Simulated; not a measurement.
# Where the states of InSe lie

InSe in the hexagonal space group P6̄m2; a = 4.047 Å and c = 18.052 Å. Calculated with the LDA functional (a plane-wave cutoff of 420 eV and 12 × 12 × 2 k-points); the density of states was taken on 12 × 12 × 4 k-points. Zero is the top of the valence band.

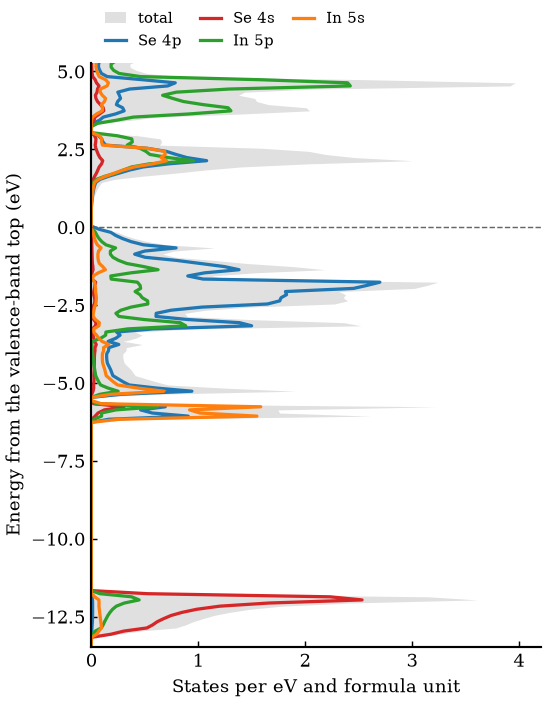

**Which shell makes up most of the top of the valence band?** Mostly Se 4p (68 %) with In 5p (21 %), counted over the uppermost 1 eV.

**Which shell gives the states between −13.1 and −11.8 eV, and how many electrons per formula unit do they hold?** Mainly Se 4s (68 %) with In 4d (14 %) and In 5p (12 %); 2 electrons.

**What are the lowest empty states made of?** A mix of Se 4p (35 %), In 5s (28 %) and In 5p (26 %), counted over 1.5 eV from the edge.

LDA as a rule gives too small a gap. Spin–orbit coupling is left out; with Se and In it would split and shift some states.

The run (SCF and DOS, LDA, InSe, 8 atoms, k-mesh 12×12×2, cutoff 420 eV, dense mesh 12×12×4) took 24 s on 8 threads of Arm Neoverse V2, shared host.
